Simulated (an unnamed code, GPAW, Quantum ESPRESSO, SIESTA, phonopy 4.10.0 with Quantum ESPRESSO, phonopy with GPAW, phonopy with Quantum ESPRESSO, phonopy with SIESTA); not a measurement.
## Sn: vibrational entropy S against temperature, fitted and tested on a withheld row

The database entry behind the starting cell differs from later determinations by our own check (about 0.3 % short, nanocrystals), so it need not match the best structure at ambient conditions.

System: Sn, 2 Sn in the cell, space group Fd-3m. Cell as run: a = 4.538, b = 4.538, c = 4.538 Å, angles 60.0, 60.0, 60.0°, 2 atoms.

Method: DFT LDA, plane waves, GBRV ultrasoft pseudopotentials (phonopy 4.10.0 with Quantum ESPRESSO 7.5). Settings shared by all rows: X LDA, P GBRV ultrasoft, cutoff 40 Ry, smearing width 0.00735 Ry, 5×5×5 k-mesh, own relaxed cell on, 2×2×2 supercell, displacement 0.02 Å, n displaced cells 1. GPAW LDA 600 (own cell) and SIESTA LDA DZP (own cell) stand 1.2 % apart by the same measure, nearer to each other than either is to the first. These are harmonic frequencies at zero temperature: anharmonic shifts and linewidths and thermal expansion are left out.

Harmonic thermodynamic functions per atom, summed by phonopy over a mesh off the zone centre; melting is ignored.

Computed values, one withheld:

| temperature (K) | vibrational entropy S (J/mol-atom/K) |
| --- | --- |
| 0 | 0.00 |
| 50 | 9.64 |
| 100 | 19.90 |
| 200 | 34.51 |
| 300 | 44.06 |
| 400 | 51.03 |
| 500 | ? |
| 600 | 61.00 |
| 700 | 64.81 |
| 800 | 68.12 |
| 900 | 71.05 |
| 1000 | 73.67 |

Q: What vibrational entropy S should the row at temperature = 500 K hold? Fit a suitable law to the other rows.

**Law.** At high temperature the harmonic entropy is S = 3R [ln(T/θ₀) + 1] + b/T², with kθ₀ the geometric mean of ħω, so S − 3R ln T is a straight line in 1/T² (3R = 24.943 J/(mol K), T in K). Only rows from 300 K up are used. In symbols, S − 3R ln T = c0 + c1 (10⁴/T²), with vibrational entropy S in J/mol-atom/K.

**Fit.** Least squares on 7 rows: the means are 0.0371096 for 10⁴/T² and -98.523 for S − 3R ln T; the sums about the means are Sxx = 0.00829651 and Sxy = 0.0348142. So c1 = Sxy/Sxx = 4.1962 and c0 = -98.523 − c1 × 0.0371096 = -98.6788.

| temperature (K) | 10⁴/T² | S − 3R ln T | computed | fit | computed − fit |
| --- | --- | --- | --- | --- | --- |
| 300 | 0.11111 | -98.2117 | 44.06 | 44.059 | 0.001 |
| 400 | 0.0625 | -98.4175 | 51.03 | 51.031 | -0.001 |
| 600 | 0.027778 | -98.5612 | 61.00 | 60.999 | 0.001 |
| 700 | 0.020408 | -98.5962 | 64.81 | 64.813 | -0.003 |
| 800 | 0.015625 | -98.6169 | 68.12 | 68.124 | -0.004 |
| 900 | 0.012346 | -98.6249 | 71.05 | 71.048 | 0.002 |
| 1000 | 0.01 | -98.6329 | 73.67 | 73.666 | 0.004 |

The intercept is 3R (1 − ln θ₀), so θ₀ = exp(1 − c0/3R) = 142 K, or 98.7 cm⁻¹.

**Prediction.** At temperature = 500 K, 10⁴/T² = 0.04, the fit gives S − 3R ln T = -98.5110, so the law predicts 56.503 J/mol-atom/K. The computed value is 56.50 J/mol-atom/K, within one unit of its last digit of the prediction. The row lies between fitted rows, so this is an interpolation.

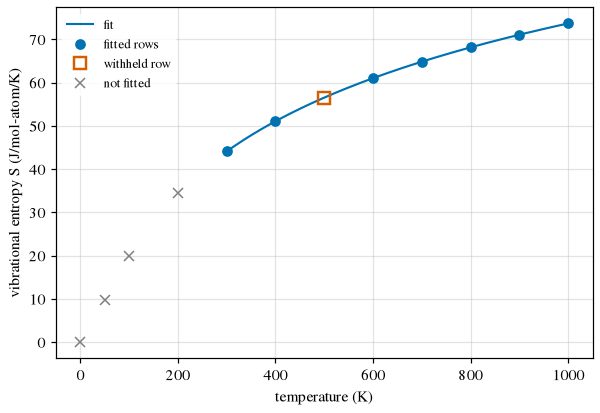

The rows, the fitted law and the withheld row.

The run (Quantum ESPRESSO, forces on displaced supercells, LDA, Sn, 2 atoms in the unit cell, k-mesh 5×5×5, supercell 2×2×2) took 22 min on 4 threads of Intel Xeon at 2.70GHz, shared host.

[Hosts, paths, dates, database ids (printed as entryN), source tags and the programs' standing remarks are cut or masked in the printed files.]
